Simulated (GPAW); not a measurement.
# Band structure of Se

Selenium (Se) (space group P3₁21, No. 152), with a = 4.366 Å and c = 4.954 Å. These bands were calculated in GPAW with the PBE functional (a plane-wave cutoff of 450 eV). Dots are the computed points. Zero is the top of the valence band.

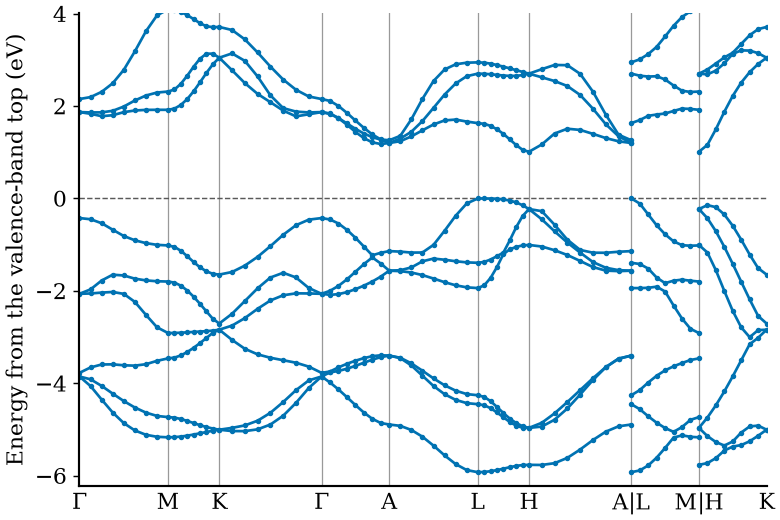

**Where on the path is the highest filled state?** At L.

**Where is the bottom of the conduction band?** At H.

**Is the gap on this path direct, and how large is it?** Indirect, 1.01 eV; the smallest vertical gap is 1.20 eV.

Gaps from PBE tend to fall short of measured ones, often by a third or more. Spin–orbit coupling isn't included.

Wall times in the study that this comes from, which may hold more runs than are used here (GPAW, PBE, Se, 3 atoms, cutoff 450 eV), all on 4 MPI ranks of AMD EPYC 9R14 (Zen 4), shared host:

| run | k-mesh | wall time |
| --- | --- | --- |
| SCF | 6×6×6 | 7.5 s |
| bands | – | 7.6 s |

Each time is that of one step. Some steps read the files of earlier runs, which need not all be listed here.
